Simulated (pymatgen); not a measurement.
# K₂CO₃: X-ray and neutron lines compared

K₂CO₃ in the monoclinic space group C2/c, a = 5.675 Å, b = 9.920 Å, c = 7.018 Å and β = 96.8°. Both patterns were computed from this one structure by kinematic theory, for X-rays of 1.2398 Å and neutrons of 1 Å (nuclear scattering alone). The axis d doesn’t depend on the wavelength, so lines of the same planes stand at the same place.

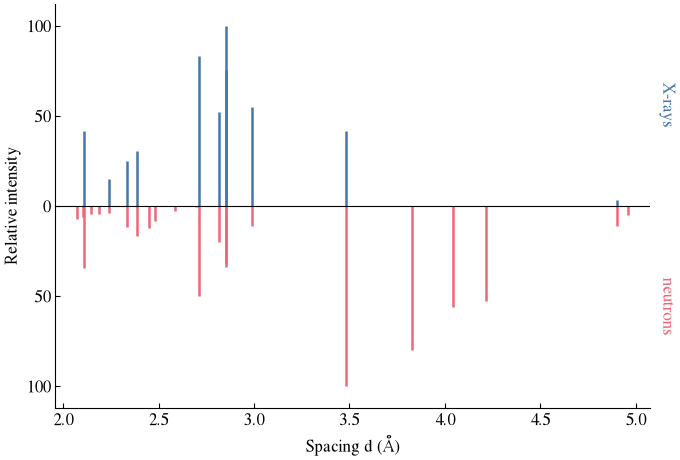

In the range that both cover, (130) (d = 2.852 Å) is the strongest line with X-rays and (002) (d = 3.484 Å) with neutrons. (002) goes from 42 % with X-rays to 100 % with neutrons. (130) goes from 100 % with X-rays to 34 % with neutrons. X-rays scatter from electrons, so K with 19 of them outweighs C with 6, and the atoms' scattering falls off towards small d. Neutrons scatter from nuclei, without such a fall-off, and with scattering lengths that have nothing to do with the number of electrons: 3.7 fm for K, 5.8 fm for O and 6.6 fm for C. The X-ray pattern was computed with the atoms at rest, the neutron pattern with B factors of 1.9 to 2.2 Å². Both patterns are scaled to their strongest line in the range shown; lines under about 2 % are missing.

Wall times of the underlying runs (pymatgen, K2CO3), all on 1 thread of Arm Neoverse V2, shared host:

| run | wall time |
| --- | --- |
| X-ray powder pattern | 2 s |
| neutron powder pattern | 1.7 s |
